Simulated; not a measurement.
# V_Si (−2) in a 64-atom cell of SiC (F-43m), part 2 of 2

How does the lattice of SiC (F-43m) respond to V_Si at charge −2, and which states lie at the filling edge? The model is a cell of 64 host atoms with 1 Si taken out.

Plane-wave PAW DFT, r2SCAN; relaxation and single points of a defect supercell at fixed charge in a uniform background.

So far: Starting point; Relaxing the atoms, r2SCAN.

## (2) Relaxing the atoms, r2SCAN (continued)

Level of this step: plane-wave PAW DFT, r2SCAN; relaxation of all atoms of a defect supercell at fixed charge in a uniform background; PAW set soft_1.

Relaxation path:

```
step  energy less that of the first step (eV)  largest force component (eV/Å)
   1                                   0.0000                          2.6977
   2                                  -2.5992                          1.4588
   3                                  -2.7999                          2.9107
   4                                  -3.2970                          0.4908
   5                                  -3.3141                          0.0702
   6                                  -3.3151                          0.0217
   7                                  -3.3152                          0.0025
```

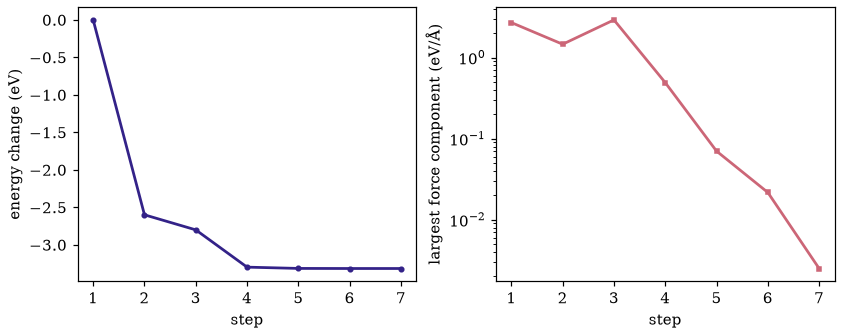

Energy and largest force along the relaxation.

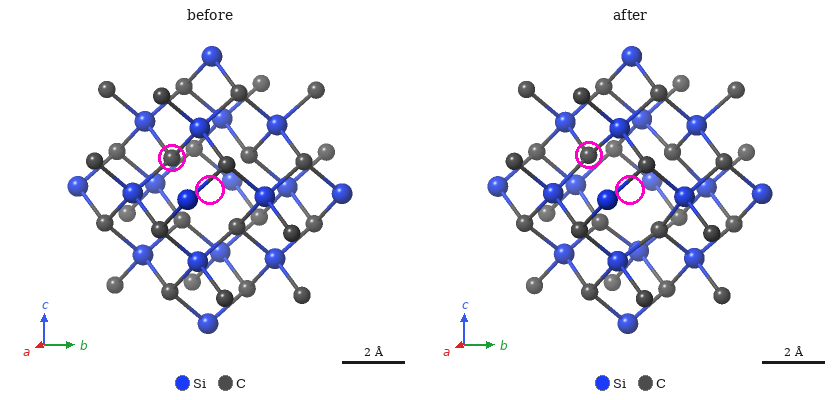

Before and after: the atoms that start within 5 Å of the centre. C46, which moves most, is ringed if it is among them. A ring with no atom in it marks the empty centre.

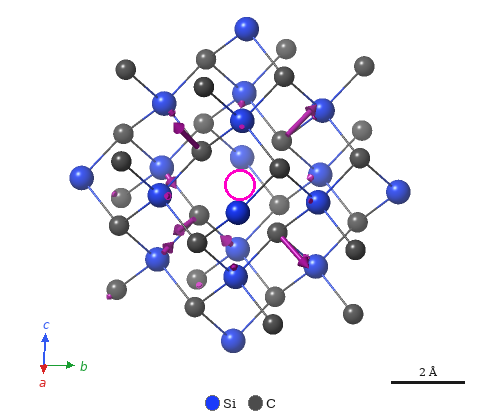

Displacements in the relaxation from the typed sites near the centre, exaggerated, the mean shift taken out; the longest in the cell stands for 0.16 Å. A ring marks the centre wherever it is empty.

The atoms that moved most (Å, from the sites as typed, ahead of the random displacement, the mean shift of all atoms taken out):

```
atom      dx      dy      dz  length
 C46   0.099   0.099   0.086   0.165
 C31  -0.086   0.099  -0.099   0.165
 C53   0.099  -0.086  -0.099   0.164
  C8  -0.072  -0.072   0.072   0.125
Si34  -0.041   0.035  -0.035   0.065
Si12   0.035  -0.041  -0.035   0.065
Si19   0.035   0.035   0.041   0.065
Si50  -0.004   0.017   0.020   0.027
```

The largest force component ends at 0.0025 eV/Å, within the tolerance of 0.02 eV/Å. The energy fell by 3.32 eV, counted from the randomly displaced start.

The atoms nearest to the centre after the run:

```
atom  distance (Å)
  C8         2.015
 C46         2.049
 C53         2.049
 C31         2.050
Si34         3.034
Si12         3.034
Si19         3.034
Si44         3.053
Si42         3.054
Si51         3.054
Si27         3.054
Si50         3.055
Si28         3.055
Si58         3.066
Si59         3.067
Si57         3.067
```

## (3) Levels and charges at this geometry

The relaxed structure is kept and the sampling changed to a 2×2×2 shifted mesh. This run also reports how far each state near the gap is spread, and the spin density at the nuclei.

The sampling is now a 2×2×2 shifted mesh.

qm2_M2.point/input.yaml reads:

```yaml
crystal:
  checkpoint: "../qm2_M2.relax.run"
  host: checkpoint
total_charge: -2
basis:
  ecutwfc: 500
  xc_grid: 2
hamiltonian:
  xc: r2scan
  pseudopotentials: { kind: paw, paw: { folder: soft_1 } }
kpoints:
  mp_grid: { grid: [2, 2, 2], shift: [0.5, 0.5, 0.5] }
magnetization:
  spin_polarized: true
  initial_magnetization: 2
  spin_locking: { lock_magnetization: hard }
scf:
  occupations: { method: fermi_dirac, width: 0.01 }
  max_iter: 100
output:
  forces: true
  eigenvalues: true
  charged_corrections:
    epsilon: 7.06
    static_epsilon: 10.43
    defect_position: [0.5, 0.5, 0.5]
  eigenstates: { localisation: true }
  populations: true
  efg: {}
checkpoint:
  read: "../qm2_M2.relax.run"
  write: "../qm2_M2.point.run"
  compress: false
  write_wavefunctions: false
  write_every: 100000
```

Launch:

```console
$ dft run input.yaml --threads 8 --pin off --max-ram 15073MiB --backend cpu --events-out ev --progress --plain --runs-dir out
```

Numbers of over 12 decimals in the logs are rounded to 6 here.

What it wrote:

```text
[...]
Warning: the atoms were moved onto the symmetric positions of the space group found under crystal.symmetry.tolerance 1.0e-5 (fractional; [...]
[...]
Warning: checkpoint.read: the run can stay near the saved state's solution: 61 site(s) moved relative to the saved geometry (max |Δs| = 8.058e-6 fractional); [...]
crystal.checkpoint: the structure is that of <dir>, a `relax` run, at its step 7: its result, under r2scan at a charge of -2 e; 63 atoms read, 0 with a starting moment; crystal.structure_sha256 for this input is
[...]
Crystal: 63 atoms, lattice volume = 661.501 Å³
Basis set: ecut = 500 eV, 16831 PW (Γ), exchange–correlation on 128×128×128 points (8 copies of the dense FFT grid, shifted against one another)
Bands: 191, of which v1, the nominal top of the filled ones, is band 127 counted from 1 (126 counted from 0)
Symmetry: 6 space group operations
[...]
k-points: 2 of 8 (time reversal used)
[...]
Starting moments: Σ|m| = 2 μB on 63 of 63 sites; this step starts from the density that it was given
[...]
SCF iter  13: F=-27855.532903 eV  HF=-27855.532903 eV  |F-HF|=2.70e-9  |Δ(HF+E_count)|=   1.53e-8  Δρ=4.91e-7 (↑4.57e-7 ↓4.91e-7)  dr2=4.88e-9  dr2_τ=3.64e-11  dr2_m=1.24e-10  M=2.000 μB ∫|m|=2.300 μB  ethr=1.15e-11  ⟨swp⟩=3.8  Hψ=1694  notcnv=0
SCF 1 converged in 13 iterations: F = -27855.532903 eV  dr2 = 4.88e-9
[...]
this state was not tested for a lower state beside it, because the mixer in use, unlike msr1, does not test its closes by its own steps (another_mixer; see scf.mixing.algorithm and scf.lower_state_search)
SCF converged after 13 iterations
Magnetization: 2.0000 μB (128.0000 up, 126.0000 down)
Absolute magnetization: 2.3046 μB (∫|ρ↑−ρ↓|, with the PAW one-centre terms)
[...]
Per-site moments (μB) at R_I (Å): [(-5.2184794602070266e-5, 0.777771), (-0.000677007, 0.776962), (-0.000677007, 0.776962), [... 60 left out ...]
Free energy (F): -27855.532903 eV
[...]
Internal energy: -27855.532900 eV  (E = F + TS)
E sigma→0 (E₀):  -27855.532902 eV
Entropy (-TS):   -0.000003 eV (-0.000 meV/atom)
Fermi energy:    10.548097 (↑ 10.809643, ↓ 10.548097) eV
[...]
--- Forces (eV/Å), atoms counted from 1 ---
  atom   1  Si    -0.07512338    -0.07512338     0.07512338
  atom   2  Si    -0.17584185    -0.01266517     0.01266517
  [... 5 atoms left out ...]
  atom   8  C      0.02582431     0.02582431    -0.02582431
  [... 3 atoms left out ...]
  atom  12  Si    -0.27984073     0.49817822     0.27984073
  [... 6 atoms left out ...]
  atom  19  Si    -0.27984073    -0.27984073    -0.49817822
  [... 11 atoms left out ...]
  atom  31  C     -0.04642154    -0.00544615     0.00544615
  [... 2 atoms left out ...]
  atom  34  Si     0.49817822    -0.27984073     0.27984073
  [... 7 atoms left out ...]
  atom  42  Si     0.24369771    -0.04355968    -0.04235537
  [... 1 atom left out ...]
  atom  44  Si    -0.04355968     0.24369771    -0.04235537
  [... 1 atom left out ...]
  atom  46  C     -0.00544615    -0.00544615     0.04642154
  [... 4 atoms left out ...]
  atom  51  Si    -0.04355968     0.04235537    -0.24369771
  [... 1 atom left out ...]
  atom  53  C     -0.00544615    -0.04642154     0.00544615
  [... 10 atoms left out ...]
  max |Σ_I F_I| component: 2.11e-3 eV/Å
--- PAW observables at the nuclei: V_zz in 10²¹ V/m², potentials from the cell's mean, atoms counted from 1 ---
  [... 14 lines on atoms farther from the defect left out ...]
  atom   8  C  V_zz =    -0.288262   η = 0.0000   by run symmetry: allowed
            electrostatic potential = -419.387851 V   contact ρ = 866.223748 e/Å³   contact ρ_s (e/Å³): all electrons +0.292606, valence +0.422278
  [... 6 lines on atoms farther from the defect left out ...]
  atom  12  Si V_zz =    -3.421270   η = 0.0325   by run symmetry: allowed
[...]
atom  19  Si V_zz =    -3.421270   η = 0.0325   by run symmetry: allowed
[...]
atom  31  C  V_zz =    +1.394891   η = 0.0656   by run symmetry: allowed
[...]
atom  34  Si V_zz =    -3.421270   η = 0.0325   by run symmetry: allowed
[...]
atom  42  Si V_zz =    -2.178982   η = 0.3584   by run symmetry: allowed
[...]
atom  44  Si V_zz =    -2.178982   η = 0.3584   by run symmetry: allowed
[...]
atom  46  C  V_zz =    +1.394891   η = 0.0656   by run symmetry: allowed
[...]
atom  51  Si V_zz =    -2.178982   η = 0.3584   by run symmetry: allowed
[...]
atom  53  C  V_zz =    +1.394891   η = 0.0656   by run symmetry: allowed
[...]
--- Charged-cell corrections in eV (Makov–Payne, q = -2.000 e, ε = 7.060 of the electrons, 10.430 with the ions) ---
[...]
E_corr1          = +1.328327  (monopole, q²α_M/2εL)
  F Makov-Payne    = n/a  (the rows are of the electrons' constant alone; dft place-levels tells what screens the charge)
[...]
--- Band table (eV) ---
[...]
[... further k-points left out ...]
--- Löwdin populations: 63 sites ---
  site symbol       q [e]    m [muB]
     0     Si      2.9724    -0.0003
     1     Si      2.9720    -0.0028
  [... 5 atoms left out ...]
     7      C      5.0065     0.2144
  [... 3 atoms left out ...]
    11     Si      2.9586    -0.0097
  [... 6 atoms left out ...]
    18     Si      2.9586    -0.0097
  [... 11 atoms left out ...]
    30      C      4.8860     0.5212
  [... 2 atoms left out ...]
    33     Si      2.9586    -0.0097
  [... 7 atoms left out ...]
    41     Si      2.9625    -0.0174
  [... 1 atom left out ...]
    43     Si      2.9625    -0.0174
  [... 1 atom left out ...]
    45      C      4.8860     0.5212
  [... 4 atoms left out ...]
    50     Si      2.9625    -0.0174
  [... 1 atom left out ...]
    52      C      4.8860     0.5212
  [... 10 atoms left out ...]
  spilling = 0.010776 (of n_electrons = 254.000000)
```

Wall time 67 s (8 threads of Arm Neoverse N1, shared host); peak memory 3.3 GiB; 8.4 min of CPU time.

Under r2SCAN at a 2×2×2 shifted mesh the largest force component on this structure is 0.50 eV/Å, so it isn't at rest in these settings.

States next to the filling edge at the first k-point, on the run's own zero (eigenstates.tsv). The participation number counts the atoms that a state is spread over, of 63; bands count from 0.

```
spin  band  energy (eV)  occupation  participation  largest share on  share
down   120        8.254        1.00           39.9               C39   0.05
down   121        8.409        1.00           43.1               C29   0.04
down   122        8.707        1.00           44.0               C60   0.04
down   123        8.707        1.00           44.0               C62   0.04
down   124        9.104        1.00           12.8                C8   0.14
down   125       10.121        1.00            5.2                C8   0.42
down   126       10.922        0.00            7.9               C31   0.25
down   127       10.922        0.00            7.9               C46   0.23
down   128       11.767        0.00           59.1               Si4   0.02
down   129       11.767        0.00           59.1               Si2   0.02
down   130       11.861        0.00           58.7               Si1   0.03
  up   122        8.367        1.00           43.2               C29   0.04
  up   123        8.653        1.00           41.5               C61   0.05
  up   124        8.653        1.00           41.5               C62   0.05
  up   125        9.507        1.00            3.4                C8   0.53
  up   126        9.649        1.00            7.2               C53   0.31
  up   127        9.649        1.00            7.2               C31   0.27
  up   128       11.745        0.00           58.8               Si2   0.02
  up   129       11.745        0.00           58.8               Si4   0.02
  up   130       11.828        0.00           58.5               Si1   0.03
  up   131       13.158        0.00           55.8               Si2   0.03
  up   132       13.170        0.00           56.7              Si25   0.03
```

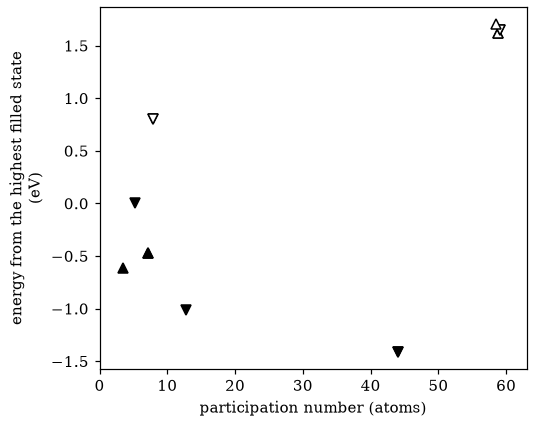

States next to the filling edge at the first k-point: energy against spread. Filled marks are occupied, open marks empty; triangles up and down are the spins.

Under r2SCAN at the first k-point of a 2×2×2 shifted mesh, the highest filled state is spin down, spread over 5 of 63 atoms, and the lowest empty one, 0.80 eV above it, is spin down, spread over 8 of 63 atoms.

Löwdin populations of the atoms near the centre, and their excess over far atoms of the same element, which can also hold differences between inequivalent host sites (the log counts sites from 0):

```
atom  distance from the centre (Å)  electrons  excess
  C8                          2.02      5.007   0.020
 C46                          2.05      4.886  -0.101
 C53                          2.05      4.886  -0.101
 C31                          2.05      4.886  -0.101
Si34                          3.03      2.959  -0.013
Si12                          3.03      2.959  -0.013
Si19                          3.03      2.959  -0.013
Si44                          3.05      2.963  -0.009
```

The largest moments in the atoms' spheres: C46 0.28, C53 0.28, C31 0.28, C8 0.11, C54 0.02, C30 0.02 μB.

Isotropic hyperfine couplings from the contact spin densities (Fermi contact term with core polarisation, no dipolar part), the largest:

```
atom  isotope  distance from the centre (Å)  contact spin density (e/Å³)  A (MHz)
 C31      13C                          2.05                        0.740     61.6
 C46      13C                          2.05                        0.740     61.6
 C53      13C                          2.05                        0.740     61.6
  C8      13C                          2.02                        0.293     24.4
Si57     29Si                          3.07                       -0.189     12.4
Si58     29Si                          3.07                       -0.189     12.4
Si59     29Si                          3.07                       -0.189     12.4
Si27     29Si                          3.05                       -0.173     11.4
Si28     29Si                          3.05                       -0.173     11.4
Si42     29Si                          3.05                       -0.173     11.4
```

From the caveats of place-levels on the r2SCAN run of this state at a 2×2×2 shifted mesh, each cut to its opening words:

- charge −2 (2 μB): it parts from the run at its places by a charge that spreads by about 1.9 Å along one vector (1.5 Å or more is wide), by the spins about the atoms, where the [...]
- charge −2 (2 μB): a band-filling correction moves a carrier to the host's band edge, which changes its energy by -0.212 eV
- charge −2 (2 μB): its alignment with the host at atomic sites is doubtful: the mean over the far sites moves by -0.0548 eV from their farther parts to their nearer, more than [...]
- charge −2 (2 μB): the host's ions (past the first shell or, of a walk that freed a part, those that it held) aren't shown at rest: they stand up to 0.065 Å off their sites, 0.77 [...]
- charge −2 (2 μB): flagged: stability check not made

## (4) Outcome

| Item | Value |
| --- | --- |
| charge | −2 |
| total moment | 2.00 μB, locked in the input |
| energy gained in the first finished relaxation of this state as set up | 3.32 eV, from the randomly displaced start |
| largest displacement from the ideal sites | 0.16 Å |
| atoms nearest to the centre | C 2.02, C 2.05, C 2.05, C 2.05, Si 3.03, Si 3.03, Si 3.03, Si 3.05, Si 3.05, Si 3.05, Si 3.05, Si 3.05, Si 3.05, Si 3.07 Å |
| highest filled state at the first k-point | spin down, spread over 5 of 63 atoms |
| lowest empty state at the first k-point | 0.80 eV above it, spin down, spread over 8 of 63 atoms |
| largest moment in an atom's sphere | 0.28 μB on C46; 2 others come within a tenth of that |

What this shows: At charge −2 the cell relaxes by 3.32 eV from its start (a figure that depends in part on that start) in its first finished relaxation; after the last one (r2SCAN) atoms stand up to 0.16 Å from the ideal sites; at the first k-point the highest filled state is spread over 5 of 63 atoms and the lowest empty one lies 0.80 eV above it. place-levels (r2SCAN) holds charge −2 at 2 μB (lowest) and 0 μB (0.50 eV over the lowest), and puts (−1/−2) at 1.88 eV (with band filling) above the valence top, with a gap of 1.69 eV. The energy fell by 3.315 eV from the randomly displaced start; against the sites as typed, C46 ends farthest off, by 0.16 Å, once the mean shift is taken out. Against a neutral run at the same places, place-levels reads the difference in charge as wide (1.88 Å where it is widest against the cell, wide from 1.51 Å); the carrier so read can be that of either run. Under r2SCAN at a 2×2×2 shifted mesh, the place-levels run that reads this state adds a band-filling term of -0.21 eV, which it does where it finds carriers beyond a band edge of the host. Under r2SCAN the spin or a carrier reads as spread out; as far as it is, those hyperfine couplings shrink as the cell grows and aren't those of a centre alone. Keep in mind: the images are only 8.7 Å apart; r2SCAN makes the gap too small and tends to spread out bound carriers; force components of up to 0.50 eV/Å remain in a run at the final settings.

[Logs are printed without paths, hosts, clocks, repeated set-up lines and the standing remarks that a program may print on its own settings, such as how far it seeks lower states.]

[Hosts, paths, dates, database ids (printed as entryN), source tags and the programs' standing remarks are cut or masked in the printed files.]

[A defect's name tells the site on which it was built; relaxed atoms can leave that site.]

[For some hosts the program warned that the k-mesh of the response run may be too coarse for force constants and the static dielectric constant; such warnings are not shown here.]
